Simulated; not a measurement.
# Germanium: from ε₂ to the dielectric constant ε∞

Germanium (Ge), cubic, space group Fd3̄m (No. 227), a = 5.658 Å. The run used r²SCAN, from independent transitions between the bands, on a mesh of 10 × 10 × 10 k-points with the bands interpolated in between, with Gaussian lines of 0.17 eV full width.

All transitions between bands add to the electrons' share of the dielectric constant, ε∞, each weighted by the inverse of its energy.

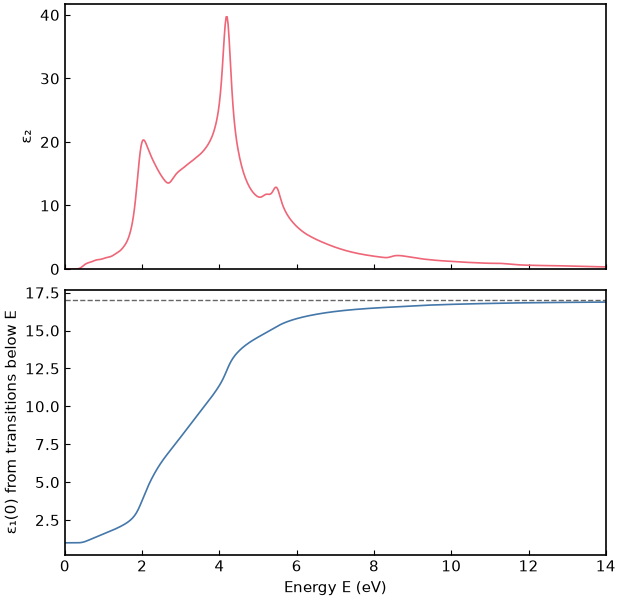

The lower curve adds up the transitions by ε₁(0) = 1 + (2/π) ∫ ε₂(E)/E dE, from zero to the energy on the axis. The dashed line marks where the run's own curve of ε₁ starts, 17.02. Half of what exceeds 1 is reached at 3.3 eV; transitions above 8 eV add 0.54. The integral ends at 16.88, within one per cent of that line. Weighted with E instead of 1/E, the same integral counts electrons: up to 14 eV it comes to 4.0 electrons an atom.

Without local fields ε∞ as a rule comes out larger than with them. r²SCAN as a rule gives too small a gap, and with it too large a dielectric constant.

Unless a measurement is named, the values are calculated.

Cost of the run (SCF, optical response and bands, r2SCAN, Ge, 2 atoms, k-mesh 7×7×7, cutoff 500 eV, dense mesh 10×10×10): 9.1 s of wall time on 4 threads of Intel Xeon at 2.60GHz (Ice Lake), shared host.
